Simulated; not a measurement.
# CSO (singlet): one geometry, many settings at distance O2–S3 = 2.726 Å

Aim: run CSO (singlet) at one geometry under a spread of methods and options, and see what each costs and gives.

Computed with an electronic-structure code, Gaussian basis. Level: the settings change from run to run.

25 further runs of the same task are left out: 10 for a known fault of the program, 1 for a mislabelled method, 13 that didn't finish, 1 set aside as unsound or not needed.

## Step 1: The system

The geometry derives from a PBE0/def2-TZVP stationary point (not a proven minimum). One bond is set to the value named and the two fragments are kept rigid.

3 atoms, charge 0, spin multiplicity 1.

Atoms are counted from 1 here; the program's logs count them from 0.

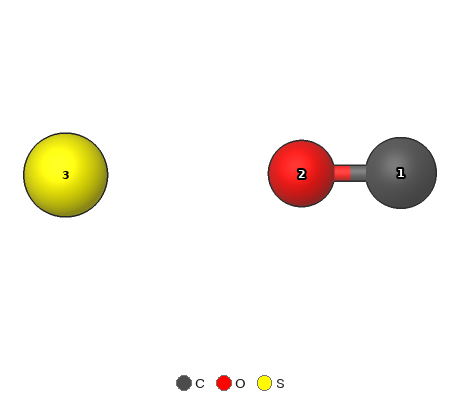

The geometry (carbon dark grey, oxygen red, sulfur yellow); atoms are numbered from 1 in the order of the file.

## Step 2: MP2 on RHF/cc-pVDZ

The input, in.yaml:

```yaml
crystal:
  periodic: [false, false, false]
  atoms:
    - {symbol: C, position_ang: [0.000000, 0.000000, -1.673800]}
    - {symbol: O, position_ang: [0.000000, 0.000000, -0.526100]}
    - {symbol: S, position_ang: [0.000000, 0.000000, 2.199900]}
basis:
  gaussian: {orbitals: cc-pVDZ}
magnetization: {spin_polarized: false}
correlation: {method: mp2, electrons: valence}
output: {forces: true}
```

Launch:

```console
dft run in.yaml --threads 1 --pin off --events-out ev --progress --plain --max-ram 2393MiB
```

Log:

```text
Functional definition: HF
  name "HF"
  cite "Fock, Z. Phys. 61, 126 (1930) doi:10.1007/BF01340294"
  parent pbe
  exchange = exact_x
  correlation = 0
458 factors; integrals over basis functions are off by at most 1.4e-3 eV
mean field evaluation 1: about -13880.7029 eV, gradient 2.3e1 eV
mean field evaluation 2: about -13880.7075 eV, gradient 2.3e1 eV
mean field evaluation 4: about -13882.2548 eV, gradient 3.1e0 eV
mean field evaluation 8: about -13882.2930 eV, gradient 5.9e-5 eV
mean field evaluation 16: about -13881.7330 eV, gradient 3.9e-3 eV
mean field evaluation 32: about -13882.2419 eV, gradient 1.1e0 eV
mean field -13882.29296983 eV, -510.1648568850 hartree, gradient 1.8e-6 eV, S^2 0.000000; 7 other end points of the search recorded, 0 dependent functions left out; unrestricted orbitals would lower it
mean field evaluation 64: about -13883.7614 eV, gradient 2.0e-1 eV
unrestricted determinant -13883.77148531 eV, -510.2191913268 hartree, S^2 1.0137
7 core orbitals not correlated: weight in the atoms' cores, before any rotation towards them, 1.000 or more for the frozen orbitals, at most 0.000 for the correlated occupied ones
reference -13882.29296983 eV, -510.1648568850 hartree; 8, 8 occupied and 31, 31 virtual orbitals, 458 factors
second order -10.55818324 eV of doubles, -0.00000000 eV of singles
the calculation of the forces begins
Total energy: -13892.85115307 eV, -510.5528629625 hartree
Atom 0 at     0.000000     0.000000    -1.673800 Å, force     0.000000     0.000000    -0.093971 eV/Å
Atom 1 at     0.000000     0.000000    -0.526100 Å, force    -0.000000    -0.000000     0.353475 eV/Å
Atom 2 at     0.000000     0.000000     2.199900 Å, force     0.000000    -0.000000    -0.259504 eV/Å
Dipole moment:     0.000000     0.000000    -0.052484 e Å
```

Wall time 1.1 s (1 thread of Arm Neoverse V1, shared host).

## Step 3: FCI/STO-3G

Edit in.yaml of step 2 so:

```diff
@@ -7,5 +7,3 @@
 basis:
-  gaussian: {orbitals: cc-pVDZ}
-magnetization: {spin_polarized: false}
-correlation: {method: mp2, electrons: valence}
-output: {forces: true}
+  gaussian: {orbitals: STO-3G}
+correlation: {method: fci, electrons: outside_noble_gas}
```

The command is unchanged.

Log, shortened:

```text
Functional definition: HF
  name "HF"
  cite "Fock, Z. Phys. 61, 126 (1930) doi:10.1007/BF01340294"
  parent pbe
[...]
298 factors; integrals over basis functions are off by at most 5.1e-8 eV
[...]
mean field -13721.69210273 eV, -504.2628838785 hartree, gradient 1.2e-6 eV, S^2 0.000000; 7 other end points of the search recorded, 0 dependent functions left out; unrestricted orbitals would lower it
determinant -13721.69210273 eV, -504.2628838785 hartree, with singles and doubles -13726.07019385 eV, -504.4237757595 hartree
determinant -13721.32328726 eV, -504.2493301597 hartree, with singles and doubles -13725.92277554 eV, -504.4183582366 hartree
determinant -13721.69210273 eV, -504.2628838785 hartree, with singles and doubles -13726.09767364 eV, -504.4247856230 hartree
determinant -13721.32328726 eV, -504.2493301597 hartree, with singles and doubles -13725.86917490 eV, -504.4163884491 hartree
unrestricted determinant -13723.27479012 eV, -504.3210465671 hartree, S^2 0.9973
7 core orbitals not correlated: weight in the atoms' cores, before any rotation towards them, 1.000 or more for the frozen orbitals, at most 0.000 for the correlated occupied ones
reference -13721.69210273 eV, -504.2628838785 hartree; 8, 8 occupied and 4, 4 virtual orbitals, 298 factors
state -13726.34115180 eV, -504.4337332803 hartree
Total energy: -13726.34115180 eV, -504.4337332803 hartree
```

It took 1.4 s on 1 thread of Arm Neoverse V1, shared host.

From the report: 61,677 determinants, symmetry A1.

## Step 4: MP2 on UHF/STO-3G

Edit in.yaml of step 3 so:

```diff
@@ -8,2 +8,4 @@
   gaussian: {orbitals: STO-3G}
-correlation: {method: fci, electrons: outside_noble_gas}
+magnetization: {spin_polarized: true, initial_magnetization: 0}
+correlation: {method: mp2, electrons: outside_noble_gas}
+output: {forces: true}
```

Same command.

Log, shortened:

```text
Functional definition: HF
  name "HF"
  cite "Fock, Z. Phys. 61, 126 (1930) doi:10.1007/BF01340294"
  parent pbe
[...]
231 factors; integrals over basis functions are off by at most 2.1e-5 eV
[...]
mean field -13723.27473233 eV, -504.3210444433 hartree, gradient 2.2e-6 eV, S^2 0.997282; 19 other end points of the search recorded, 0 dependent functions left out
7 core orbitals not correlated: weight in the atoms' cores, before any rotation towards them, 1.000 or more for the frozen orbitals, at most 0.000 for the correlated occupied ones
reference -13723.27473233 eV, -504.3210444433 hartree; 8, 8 occupied and 4, 4 virtual orbitals, 231 factors
second order -3.63642094 eV of doubles, -0.00000000 eV of singles
[...]
Total energy: -13726.91115326 eV, -504.4546804478 hartree
Atom 0 at     0.000000     0.000000    -1.673800 Å, force     0.000000    -0.000000    -6.111932 eV/Å
Atom 1 at     0.000000     0.000000    -0.526100 Å, force    -0.000000     0.000000     5.783892 eV/Å
Atom 2 at     0.000000     0.000000     2.199900 Å, force    -0.000000     0.000000     0.328040 eV/Å
Dipole moment:     0.000000     0.000000     0.139642 e Å
```

Run time: 0.69 s. Hardware: 1 thread of Arm Neoverse V1, shared host.

From the report: ⟨S²⟩ of the determinant 0.997 (pure singlet: 0.00). The determinant is far from a pure spin state, so its energy mixes those of several spin states (harmless only where they are near-degenerate, as at dissociation).

## Step 5: MRCISD+Q(relaxed)(10,7)/STO-3G

Edit in.yaml of step 4 so:

```diff
@@ -8,4 +8,3 @@
   gaussian: {orbitals: STO-3G}
-magnetization: {spin_polarized: true, initial_magnetization: 0}
-correlation: {method: mp2, electrons: outside_noble_gas}
-output: {forces: true}
+correlation: {method: fic_mrcisd_q_relaxed, electrons: outside_noble_gas, active_space: {window: {electrons: 10, orbitals: 7}}}
+accuracy: high
```

Same command.

Log, shortened:

```text
Functional definition: HF
  name "HF"
  cite "Fock, Z. Phys. 61, 126 (1930) doi:10.1007/BF01340294"
  parent pbe
[...]
304 factors; integrals over basis functions are off by at most 2.3e-8 eV
[...]
mean field -13721.69210274 eV, -504.2628838789 hartree, gradient 3.6e-8 eV, S^2 0.000000; 7 other end points of the search recorded, 0 dependent functions left out; unrestricted orbitals would lower it
reference -13721.69210274 eV, -504.2628838789 hartree; 15, 15 occupied and 4, 4 virtual orbitals, 304 factors
state -13724.37502021 eV, -504.3614792774 hartree
contracted CI cycle   1: correlation 0.00000000 eV, 0.0000000000 hartree, residual 9.51e0 eV
contracted CI cycle   2: correlation -1.54991339 eV, -0.0569582666 hartree, residual 1.74e0 eV
contracted CI cycle   3: correlation -1.61984546 eV, -0.0595282226 hartree, residual 1.12e0 eV
contracted CI cycle   4: correlation -1.65740634 eV, -0.0609085597 hartree, residual 9.98e-1 eV
[...]
contracted CI cycle  14: correlation -1.75298459 eV, -0.0644209955 hartree, residual 5.72e-4 eV
contracted CI cycle  15: correlation -1.75298460 eV, -0.0644209957 hartree, residual 3.60e-4 eV
contracted CI cycle  16: correlation -1.75298460 eV, -0.0644209959 hartree, residual 2.65e-4 eV
contracted CI cycle  17: correlation -1.75298460 eV, -0.0644209959 hartree, residual 1.76e-4 eV
contracted CI cycle  18: correlation -1.75298460 eV, -0.0644209960 hartree, residual 7.02e-5 eV
contracted CI cycle  19: correlation -1.75298460 eV, -0.0644209960 hartree, residual 2.58e-5 eV
contracted CI cycle  20: correlation -1.75298460 eV, -0.0644209960 hartree, residual 1.35e-5 eV
contracted CI cycle  21: correlation -1.75298460 eV, -0.0644209960 hartree, residual 5.30e-6 eV
contracted CI cycle  22: correlation -1.75298460 eV, -0.0644209960 hartree, residual 1.62e-6 eV
state -13724.37502021 eV, -504.3614792774 hartree; corrected -13726.35967366 eV, -504.4344139461 hartree
WARN: 1 active orbitals are nearly empty or full. The corrections depend on them more than the energy does, and are more stable in an active space without them
Total energy: -13726.35967366 eV, -504.4344139461 hartree
```

It took 2.2 s on 1 thread of Arm Neoverse V1, shared host.

From the report: 113 determinants; active occupations 2.00, 2.00, 1.97, 1.94, 1.94, 0.08, 0.08. The report marks this result as in doubt.

## Step 6: BCCD(T) on RHF/cc-pVDZ

The input, in.yaml:

```yaml
crystal:
  periodic: [false, false, false]
  atoms:
    - {symbol: C, position_ang: [0.000000, 0.000000, -1.673800]}
    - {symbol: O, position_ang: [0.000000, 0.000000, -0.526100]}
    - {symbol: S, position_ang: [0.000000, 0.000000, 2.199900]}
basis:
  gaussian: {orbitals: cc-pVDZ}
magnetization: {spin_polarized: false}
correlation: {method: bccd_t, electrons: valence}
output: {forces: true}
```

Launched as before.

Log, shortened:

```text
Functional definition: HF
  name "HF"
  cite "Fock, Z. Phys. 61, 126 (1930) doi:10.1007/BF01340294"
  parent pbe
[...]
458 factors; integrals over basis functions are off by at most 1.4e-3 eV
[...]
mean field -13882.29296983 eV, -510.1648568850 hartree, gradient 1.8e-6 eV, S^2 0.000000; 7 other end points of the search recorded, 0 dependent functions left out; unrestricted orbitals would lower it
determinant -13882.29296983 eV, -510.1648568850 hartree, with singles and doubles -13893.84434663 eV, -510.5893621526 hartree
determinant -13881.73297779 eV, -510.1442775574 hartree, with singles and doubles -13893.40479520 eV, -510.5732089355 hartree
determinant -13882.29296983 eV, -510.1648568850 hartree, with singles and doubles -13893.85974319 eV, -510.5899279659 hartree
determinant -13881.73297779 eV, -510.1442775574 hartree, with singles and doubles -13893.43936473 eV, -510.5744793423 hartree
[...]
unrestricted determinant -13883.77148531 eV, -510.2191913268 hartree, S^2 1.0137
7 core orbitals not correlated: weight in the atoms' cores, before any rotation towards them, 1.000 or more for the frozen orbitals, at most 0.000 for the correlated occupied ones
reference -13882.29296983 eV, -510.1648568850 hartree; 8, 8 occupied and 31, 31 virtual orbitals, 458 factors
second order -10.55818324 eV of doubles, -0.00000000 eV of singles
cycle   1  -11.52093710 eV  change    4.6e-2 eV  update   1.9e-2
[...]
cycle  13  -11.52501834 eV  change    3.0e-7 eV  update   2.2e-7
perturbative correction -0.46470796 eV, -0.0170777024 hartree
[...]
Total energy: -13894.28269613 eV, -510.6054711995 hartree
Atom 0 at     0.000000     0.000000    -1.673800 Å, force     0.000000     0.000000     0.150013 eV/Å
Atom 1 at     0.000000     0.000000    -0.526100 Å, force    -0.000000     0.000000    -0.107016 eV/Å
Atom 2 at     0.000000     0.000000     2.199900 Å, force    -0.000000    -0.000000    -0.042996 eV/Å
Dipole moment:    -0.000000     0.000000    -0.081240 e Å
```

It took 3.9 s on 1 thread of Arm Neoverse V1, shared host.

From the report: correlation -11.9897 eV; largest double amplitude 0.22.

## Step 7: CISD/6-31G

Edit in.yaml of step 6 so:

```diff
@@ -7,5 +7,5 @@
 basis:
-  gaussian: {orbitals: cc-pVDZ}
-magnetization: {spin_polarized: false}
-correlation: {method: bccd_t, electrons: valence}
+  gaussian: {orbitals: 6-31G}
+correlation: {active_space: {ras: {orbitals: [8, 0, 16], electrons: 16, max_holes: 2, max_particles: 2}, fixed_orbitals: true}}
+accuracy: high
 output: {forces: true}
```

Launched as before.

Log, shortened:

```text
Functional definition: HF
  name "HF"
  cite "Fock, Z. Phys. 61, 126 (1930) doi:10.1007/BF01340294"
  parent pbe
[...]
614 factors; integrals over basis functions are off by at most 3.8e-9 eV
[...]
mean field -13879.58600168 eV, -510.0653776405 hartree, gradient 1.5e-8 eV, S^2 0.000000; 7 other end points of the search recorded, 0 dependent functions left out
reference -13879.58600168 eV, -510.0653776405 hartree; 15, 15 occupied and 16, 16 virtual orbitals, 614 factors
state -13885.79619999 eV, -510.2935982190 hartree
[...]
Total energy: -13885.79619999 eV, -510.2935982190 hartree
Atom 0 at     0.000000     0.000000    -1.673800 Å, force     0.000000    -0.000000    -1.175229 eV/Å
Atom 1 at     0.000000     0.000000    -0.526100 Å, force     0.000000    -0.000000     1.428900 eV/Å
Atom 2 at     0.000000     0.000000     2.199900 Å, force    -0.000000     0.000000    -0.253671 eV/Å
Dipole moment:     0.000000     0.000000    -0.174163 e Å
```

It took 1.8 s on 1 thread of Arm Neoverse V1, shared host.

From the report: 6,497 determinants.

## Step 8: CCSD/cc-pVDZ

The input, in.yaml:

```yaml
crystal:
  periodic: [false, false, false]
  atoms:
    - {symbol: C, position_ang: [0.000000, 0.000000, -1.673800]}
    - {symbol: O, position_ang: [0.000000, 0.000000, -0.526100]}
    - {symbol: S, position_ang: [0.000000, 0.000000, 2.199900]}
basis:
  gaussian: {orbitals: cc-pVDZ}
magnetization: {spin_polarized: false}
hamiltonian: {xc: {name: B3LYP}}
correlation: {method: ccsd, electrons: outside_noble_gas}
output: {forces: true}
```

The command is unchanged.

Log, shortened:

```text
Functional definition: B3LYP
  name "B3LYP"
  cite "Stephens, Devlin, Chabalowski & Frisch, J. Phys. Chem. 98, 11623 (1994) doi:10.1021/j100096a001"
  cite "Becke, Phys. Rev. A 38, 3098 (1988) doi:10.1103/PhysRevA.38.3098"
  cite "Lee, Yang & Parr, Phys. Rev. B 37, 785 (1988) doi:10.1103/PhysRevB.37.785"
  cite "Vosko, Wilk & Nusair, Can. J. Phys. 58, 1200 (1980) doi:10.1139/p80-159"
[...]
458 factors; integrals over basis functions are off by at most 1.4e-3 eV
[...]
mean field -13915.67609275 eV, -511.3916640246 hartree, gradient 8.8e-7 eV, S^2 0.000000; 7 other end points of the search recorded, 0 dependent functions left out; unrestricted orbitals would lower it
unrestricted determinant -13883.77148539 eV, -510.2191913297 hartree, S^2 1.0137
7 core orbitals not correlated: weight in the atoms' cores, before any rotation towards them, 1.000 or more for the frozen orbitals, at most 0.000 for the correlated occupied ones
reference -13881.80594451 eV, -510.1469590346 hartree; 8, 8 occupied and 31, 31 virtual orbitals, 458 factors
second order -11.13132149 eV of doubles, -0.34346651 eV of singles
cycle   1  -11.14352431 eV  change    3.2e-1 eV  update   1.3e-1
[...]
cycle  18  -11.93316411 eV  change    3.5e-7 eV  update   1.6e-7
[...]
Total energy: -13893.73910862 eV, -510.5854947270 hartree
Atom 0 at     0.000000     0.000000    -1.673800 Å, force     0.000000    -0.000000     1.103224 eV/Å
Atom 1 at     0.000000     0.000000    -0.526100 Å, force    -0.000000    -0.000000    -1.031635 eV/Å
Atom 2 at     0.000000     0.000000     2.199900 Å, force    -0.000000    -0.000000    -0.071589 eV/Å
Dipole moment:    -0.000000     0.000000    -0.089837 e Å
```

Run time: 4.8 s. Hardware: 1 thread of Arm Neoverse V1, shared host.

From the report: correlation -11.9332 eV; T1 0.014; largest double amplitude 0.22. The orbitals are Kohn-Sham ones, so correlation energy and T1 don't compare with those on Hartree-Fock orbitals.

## Step 9: CCSD on RHF/def2-mTZVP

Edit in.yaml of step 8 so:

```diff
@@ -7,6 +7,5 @@
 basis:
-  gaussian: {orbitals: cc-pVDZ}
+  gaussian: {orbitals: def2-mTZVP}
 magnetization: {spin_polarized: false}
-hamiltonian: {xc: {name: B3LYP}}
 correlation: {method: ccsd, electrons: outside_noble_gas}
-output: {forces: true}
+scf: {lower_state_search: light}
```

Same command.

Log, shortened:

```text
Functional definition: HF
  name "HF"
  cite "Fock, Z. Phys. 61, 126 (1930) doi:10.1007/BF01340294"
  parent pbe
[...]
579 factors; integrals over basis functions are off by at most 5.1e-4 eV
[...]
mean field -13883.11135894 eV, -510.1949321301 hartree, gradient 3.6e-6 eV, S^2 0.000000; 7 other end points of the search recorded, 0 dependent functions left out; unrestricted orbitals would lower it
determinant -13883.11135894 eV, -510.1949321301 hartree, with singles and doubles -13895.18653344 eV, -510.6386866084 hartree
determinant -13882.56038575 eV, -510.1746842388 hartree, with singles and doubles -13894.77667281 eV, -510.6236245078 hartree
determinant -13883.11135894 eV, -510.1949321301 hartree, with singles and doubles -13895.18508823 eV, -510.6386334979 hartree
determinant -13882.56038575 eV, -510.1746842388 hartree, with singles and doubles -13894.79018035 eV, -510.6241209009 hartree
unrestricted determinant -13884.58279090 eV, -510.2490062575 hartree, S^2 1.0138
7 core orbitals not correlated: weight in the atoms' cores, before any rotation towards them, 1.000 or more for the frozen orbitals, at most 0.000 for the correlated occupied ones
reference -13883.11135894 eV, -510.1949321301 hartree; 8, 8 occupied and 50, 50 virtual orbitals, 579 factors
second order -11.16909887 eV of doubles, -0.00000000 eV of singles
cycle   1  -12.07373042 eV  change   -1.1e-6 eV  update   3.1e-6
Total energy: -13895.18508936 eV, -510.6386335392 hartree
```

Run time: 3.9 s. Hardware: 1 thread of Arm Neoverse V1, shared host.

From the report: correlation -12.0737 eV; T1 0.018; largest double amplitude 0.21.

## Step 10: BCCD(T) on UHF/cc-pVDZ

The input, in.yaml:

```yaml
crystal:
  periodic: [false, false, false]
  atoms:
    - {symbol: C, position_ang: [0.000000, 0.000000, -1.673800]}
    - {symbol: O, position_ang: [0.000000, 0.000000, -0.526100]}
    - {symbol: S, position_ang: [0.000000, 0.000000, 2.199900]}
basis:
  gaussian: {orbitals: cc-pVDZ}
magnetization: {spin_polarized: true, initial_magnetization: 0}
hamiltonian: {pseudopotentials: {relativity: scalar}}
correlation: {method: bccd_t, electrons: outside_noble_gas, diis_vectors: 12}
```

Launched as before.

Log, shortened:

```text
Functional definition: HF
  name "HF"
  cite "Fock, Z. Phys. 61, 126 (1930) doi:10.1007/BF01340294"
  parent pbe
[...]
456 factors; integrals over basis functions are off by at most 1.4e-3 eV
[...]
mean field -13911.63254197 eV, -511.2430662741 hartree, gradient 2.1e-7 eV, S^2 1.013613; 20 other end points of the search recorded, 0 dependent functions left out
determinant -13911.63254197 eV, -511.2430662741 hartree, with singles and doubles -13922.54880433 eV, -511.6442315165 hartree
determinant -13911.61014672 eV, -511.2422432638 hartree, with singles and doubles -13922.53325682 eV, -511.6436601560 hartree
determinant -13911.33907114 eV, -511.2322814200 hartree, with singles and doubles -13922.28613234 eV, -511.6345784989 hartree
determinant -13911.63254197 eV, -511.2430662741 hartree, with singles and doubles -13922.59138177 eV, -511.6457962085 hartree
determinant -13911.61014672 eV, -511.2422432638 hartree, with singles and doubles -13922.57782538 eV, -511.6452980206 hartree
determinant -13911.33907114 eV, -511.2322814200 hartree, with singles and doubles -13922.33203705 eV, -511.6362654661 hartree
7 core orbitals not correlated: weight in the atoms' cores, before any rotation towards them, 1.000 or more for the frozen orbitals, at most 0.000 for the correlated occupied ones
reference -13911.63254197 eV, -511.2430662741 hartree; 8, 8 occupied and 31, 31 virtual orbitals, 456 factors
second order -10.09719189 eV of doubles, -0.00000000 eV of singles
cycle   1  -10.91504177 eV  change    4.4e-2 eV  update   1.9e-2
[...]
cycle  12  -10.92759917 eV  change    4.1e-6 eV  update   1.6e-5
perturbative correction -0.49662104 eV, -0.0182504864 hartree
WARN: the results are in doubt because among natural orbitals full CI differs from the method by +0.715 eV
Total energy: -13923.05676217 eV, -511.6628986229 hartree
Relativity: scalar
In doubt: among natural orbitals full CI differs from the method by +0.715 eV
```

Wall time 13 s (1 thread of Arm Neoverse V1, shared host).

From the report: ⟨S²⟩ of the determinant 1.014 (pure singlet: 0.00); correlation -11.4242 eV; largest double amplitude 0.27. The determinant is far from a pure spin state, so its energy mixes those of several spin states (harmless only where they are near-degenerate, as at dissociation). Mind the lines of doubt at the end of the log.

## Step 11: The runs in one table

 † marks a result that the program doubts.

```
                                    level         correlated  functions  energy (eV)    time
                       MP2 on RHF/cc-pVDZ            valence         46  -13892.8512   1.1 s
                               FCI/STO-3G  outside noble gas         19  -13726.3412   1.4 s
                        MP2 on UHF/STO-3G  outside noble gas         19  -13726.9112  0.69 s
         MRCISD+Q(relaxed)(10,7)/STO-3G †  outside noble gas         19  -13726.3597   2.2 s
                   BCCD(T) on RHF/cc-pVDZ            valence         46  -13894.2827   3.9 s
                               CISD/6-31G  outside noble gas         31  -13885.7962   1.8 s
         CCSD/cc-pVDZ (on B3LYP orbitals)  outside noble gas         46  -13893.7391   4.8 s
                   CCSD on RHF/def2-mTZVP  outside noble gas         65  -13895.1851   3.9 s
BCCD(T) on UHF/cc-pVDZ (relativity set) †  outside noble gas         46  -13923.0568    13 s
```

## Step 12: Results

```
quantity                                            value
    runs                                                9
quickest                        MP2 on UHF/STO-3G, 0.69 s
 slowest  BCCD(T) on UHF/cc-pVDZ (relativity set) †, 13 s
```

**Reading.** Total energies in different bases, with other cores or another treatment of relativity can't be set against each other. BCCD(T) on UHF/cc-pVDZ (relativity set) † took 19 times as long as MP2 on UHF/STO-3G; the jobs differ in more than the method.
